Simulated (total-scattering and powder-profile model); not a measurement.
# CaFeSeO on a powder diffractometer, simulated

CaFeSeO, orthorhombic, space group Pnma (No. 62), with a = 6.034 Å, b = 3.937 Å and c = 13.494 Å (computed by DFT). The scan is simulated, not measured: kinematic lines for Mo Kα₁ and Kα₂ radiation, an instrument's peak width, crystallites of 100 nm and a microstrain of 0.1 %, a background and counting noise; each point is the mean of two steps.

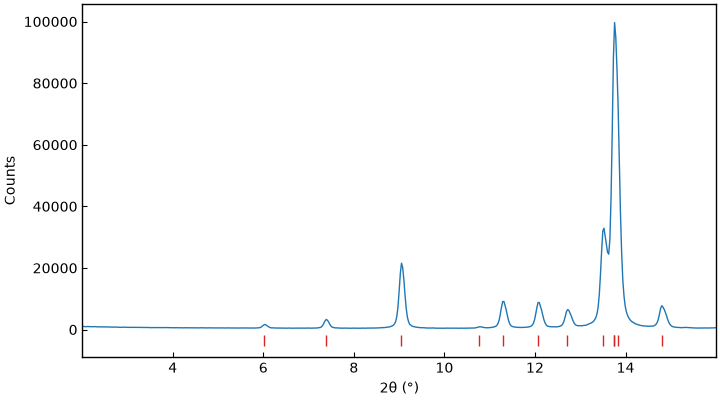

The ticks mark the lines that reach 0.4 % of the strongest. Of the nine that reach 3 % of the strongest, seven form maxima of their own and two merge with neighbours. The highest peak, at 13.76°, is (013) with d = 2.963 Å. Kα₂ sets a second peak of half the height beside each line, 0.09° higher for (202) at 14.8°, where a line is 0.12° wide, so that the two merge.
